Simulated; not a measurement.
# Ti2CBr2 (model structure): what the settings do to the optical spectrum, part 2 of 2

How far do the settings move the optical read-outs of Ti2CBr2 (model structure)? The structure is a model built here, which may or may not match a known phase.

DFT, PBE, plane-wave PAW, default files, scalar-relativistic, independent-particle optical response without local fields.

So far. Step 4 (Sum at the mesh points, 17×17×1): The sum runs over mesh points 0.13 Å⁻¹ apart with no interpolation, so peaks are partly noise of the mesh, and the Drude plasma energy, a sum over the Fermi surface, isn't converged. Step 6 (One more variant): The strongest peak, at 4.50 eV before, now lies at 10.7 eV, at about the same cost. The lines are 1.5 eV wide here and 0.05 eV there, which moves peaks by itself.

## Step 7: Spin-orbit coupling

Spin-orbit coupling splits p, d and f bands, most on heavy atoms, and doubles the states to solve for.

This step: DFT, PBE, plane-wave PAW, default files, with spin-orbit coupling, independent-particle optical response without local fields.

File input.yaml:

```yaml
crystal:
  lattice:
    - [3.3201599595, 0.0, 0.0]
    - [-1.6600799797, 2.8753428695, 0.0]
    - [0.0, 0.0, 20.79]
  atoms:
    - { symbol: Br, position: [0.0, 0.0, 0.3607517786] }
    - { symbol: Br, position: [0.6666666667, 0.3333333333, 0.6392482214] }
    - { symbol: Ti, position: [0.0, 0.0, 0.5511123647] }
    - { symbol: Ti, position: [0.6666666667, 0.3333333333, 0.4488876353] }
    - { symbol: C, position: [0.3333333333, 0.6666666667, 0.5] }
kpoints:
  mp_grid: { grid: [12, 12, 1] }
scf:
  occupations: { method: fermi_dirac, width: 0.05 }
hamiltonian:
  xc: pbe
  pseudopotentials: { kind: paw_fr }
magnetization:
  noncollinear: true
  spin_orbit: true
output:
  optics:
    e_range: [0, 20]
    de: 0.05
    sigma: 0.05
    drude_damping: 0.1
    nscf_kmesh: { grid: [18, 18, 1] }
    bands: { spectra_wanted_up_to: 20 }
```

The run is started by

```console
> dft run input.yaml --threads 4 --pin off --max-ram 8192MiB --backend cpu --events-out ev --progress --plain --runs-dir out
```

Numbers of over 12 decimals in the logs are rounded to 6 here.

The program printed:

```text
[...]
Crystal: 5 atoms, lattice volume = 198.474 Å³
Basis set: ecut = 420 eV, 3921 PW (Γ)
Bands: 52, of which v1, the nominal top of the filled ones, is band 42 counted from 1 (41 counted from 0)
[...]
k-points: 19 of 144
[...]
SCF 1 converged in 13 iterations: F = -10823.019008 eV  dr2 = 3.46e-12
[...]
SCF converged after 13 iterations
Magnetization: |M| = 0.0000 μB,  M = (+0.0000, +0.0000, +0.0000) μB
[...]
Free energy (F): -10823.019008 eV
[...]
Fermi energy:    2.021662 eV
[...]
(head of the table of spectra)
# intraband_term = drude
# n_periodic_directions = 2
[...]
# eps1_interband_at_0_completed(xx yy zz) = 49.331565 49.331565 5.376965
# k_sum = mesh_cells
# eps2_relative_error = 0.0012
# drude_weight_relative_error = 0.0035
# eps1_interband_at_0_relative_error = 0.0049
# f_sum_interband_n_eff(xx yy zz) = 31.220395 31.220395 31.776978
# f_sum_interband_n_eff_momentum_only(xx yy zz) = 27.672834 27.672834 28.117632
# fermi_ev = 2.042091
# fermi_mp_grid = 18 18 1
# fermi_mp_shift = 0 0 0
# occupation_method = fermi_dirac
# smearing_width_ev = 5e-2
# drude_damping_ev = 1e-1
[...]
# drude_plasma_energy_ev(xx yy zz) = 1.756783 1.756783 0.000000
# f_sum_intraband_n_eff(xx yy zz) = 0.444247 0.444247 0.000000
# f_sum_n_eff(xx yy zz) = 31.664642 31.664642 31.776978 of n_electrons = 42.000000
```

Elapsed: 11 min, on 4 threads of Intel Xeon Platinum 8375C at 2.90GHz (Ice Lake), shared host; peak memory 3.3 GiB; 28 min of CPU time.

Read-outs, printed or worked out from the files:

| Item | Value |
| --- | --- |
| strongest absorbance peak | 4.496 eV |
| peak absorbance | 26.94 % |
| bands summed | 204 |
| spectra valid up to | 27.11 eV |
| program's estimate of the k-sum error in Im epsilon | 0.12 % |
| electrons in the f-sum | 31.66 |

The absorbance of the free sheet has structure finer than the step of the table below, so its rows give means over 1 eV, whole bins alone (the curve runs from 0.3 to 20 eV). Peaks (eV: height): base run 0.6: 18.4, 4.5: 27.3, 5.5: 20.4, 6.8: 17.8, 7.1: 16.3, 10.9: 25.2, 12.6: 17.3; spin-orbit coupling 0.6: 18.5, 4.5: 26.9, 5.5: 19.6, 6.8: 16.9, 7.1: 16.3, 10.9: 24.9, 12.6: 16.9.

The runs together. Table of absorbance of the free sheet by photon energy; means over each step:

```
photon energy (eV)  base run (%)  spin-orbit coupling (%)
                 1          6.49                     6.51
                 2          3.56                     3.56
                 3          4.95                     4.99
                 4          13.8                     13.9
                 5          16.8                     16.8
                 6          11.0                     11.0
                 7          11.5                     11.7
                 8          11.9                     11.7
                 9          12.1                     12.2
                10          20.5                     20.4
                11          19.8                     19.6
                12          14.9                     15.0
                13          14.3                     14.3
                14          11.4                     11.4
                15          10.1                     10.1
                16          8.73                     8.76
                17          6.86                     6.89
                18          5.70                     5.72
                19          4.38                     4.41
```

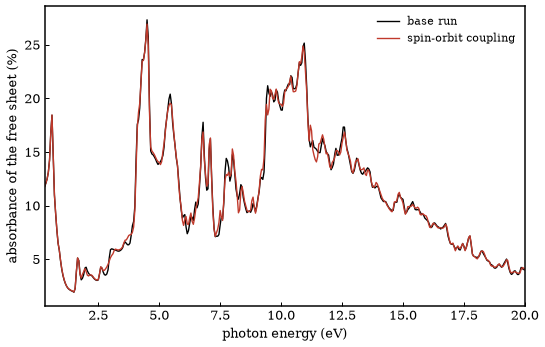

Absorbance of the free sheet against photon energy.

The strongest peak stays at 4.50 eV, at 15 times the base run's time.

## Step 8: Functional PBEsol

The cell stays as it is, so only the potential changes with the functional.

This step: DFT, PBEsol, plane-wave PAW, default files, scalar-relativistic, independent-particle optical response without local fields.

input.yaml, as its differences from that of step 7:

```diff
@@ -16,7 +16,4 @@
 hamiltonian:
-  xc: pbe
-  pseudopotentials: { kind: paw_fr }
-magnetization:
-  noncollinear: true
-  spin_orbit: true
+  xc: pbesol
+  pseudopotentials: { kind: paw }
 output:
```

The program printed:

```text
[...]
Crystal: 5 atoms, lattice volume = 198.474 Å³
Basis set: ecut = 420 eV, 3921 PW (Γ)
Bands: 26, of which v1, the nominal top of the filled ones, is band 21 counted from 1 (20 counted from 0)
[...]
k-points: 19 of 144
[...]
SCF 1 converged in 10 iterations: F = -10673.295691 eV  dr2 = 7.80e-12
[...]
SCF converged after 10 iterations
Free energy (F): -10673.295691 eV
[...]
Fermi energy:    1.934161 eV
[...]
(head of the table of spectra)
# intraband_term = drude
# n_periodic_directions = 2
[...]
# eps1_interband_at_0_completed(xx yy zz) = 50.723130 50.723130 5.386424
# k_sum = mesh_cells
# eps2_relative_error = 0.0013
# drude_weight_relative_error = 0.0037
# eps1_interband_at_0_relative_error = 0.0062
# f_sum_interband_n_eff(xx yy zz) = 31.263945 31.263945 31.824339
# f_sum_interband_n_eff_momentum_only(xx yy zz) = 27.733528 27.733528 28.190498
# fermi_ev = 1.954898
# fermi_mp_grid = 18 18 1
# fermi_mp_shift = 0 0 0
# occupation_method = fermi_dirac
# smearing_width_ev = 5e-2
# drude_damping_ev = 1e-1
[...]
# drude_plasma_energy_ev(xx yy zz) = 1.777183 1.777183 0.000000
# f_sum_intraband_n_eff(xx yy zz) = 0.454624 0.454624 0.000000
# f_sum_n_eff(xx yy zz) = 31.718569 31.718569 31.824339 of n_electrons = 42.000000
```

Elapsed: 43 s, on 4 threads; peak memory 1.5 GiB.

Read-outs, printed or worked out from the files:

```
strongest absorbance peak                           : 4.508 eV
peak absorbance                                     : 27.04 %
bands summed                                        : 103
spectra valid up to                                 : 27.42 eV
program's estimate of the k-sum error in Im epsilon : 0.13 %
electrons in the f-sum                              : 31.72
```

The absorbance of the free sheet has structure finer than the step of the table below, so its rows give means over 1 eV, whole bins alone (the curve runs from 0.3 to 20 eV). Peaks (eV: height): base run 0.6: 18.4, 4.5: 27.3, 5.5: 20.4, 6.8: 17.8, 7.1: 16.3, 10.9: 25.2, 12.6: 17.3; functional PBEsol 0.6: 18.5, 4.5: 27.0, 5.5: 20.6, 6.8: 17.9, 9.4: 22.0, 10.9: 24.5, 12.6: 17.1.

The runs together. Table of absorbance of the free sheet by photon energy; means over each step:

```
photon energy (eV)  base run (%)  functional PBEsol (%)
                 1          6.49                   6.55
                 2          3.56                   3.58
                 3          4.95                   5.05
                 4          13.8                   13.8
                 5          16.8                   17.1
                 6          11.0                   11.3
                 7          11.5                   11.7
                 8          11.9                   12.2
                 9          12.1                   13.3
                10          20.5                   20.3
                11          19.8                   19.5
                12          14.9                   14.6
                13          14.3                   13.9
                14          11.4                   11.2
                15          10.1                   9.97
                16          8.73                   8.53
                17          6.86                   6.69
                18          5.70                   5.59
                19          4.38                   4.28
```

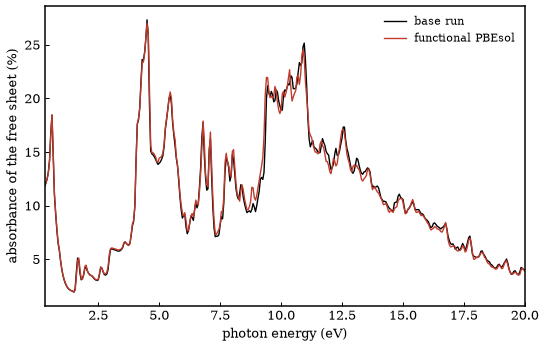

Absorbance of the free sheet against photon energy.

The strongest peak hardly moves (4.502 to 4.508 eV), at about the same cost.

## Step 9: Summary of results

```json
{
  "strongest absorbance peak": "4.50 eV",
  "peak absorbance": "27.3 %"
}
```

In the base run the highest peak of the absorbance, the carriers’ rise at the lowest energies apart, is 27.3 % of normally incident light, at 4.50 eV (E ∥ x, up to 20 eV). The carriers' damping of 0.1 eV is typed, not computed; it shapes the response at the lowest energies. The run has no spin polarisation; magnetic order or correlation, untested here, could change the spectrum. In the base run the cell is 20.8 Å high, and the in-plane polarisability is (ε − 1) times that height over 4π; a run in another cell uses its own height. The Fermi-Dirac width of 0.05 eV acts as an electron temperature of 580 K in the carriers' term.

[Logs are printed without paths, hosts, clocks, repeated set-up lines and the standing remarks that a program may print on its own settings, such as how far it seeks lower states.]

[Hosts, paths, dates, database ids (printed as entryN), source tags and the programs' standing remarks are cut or masked in the printed files.]
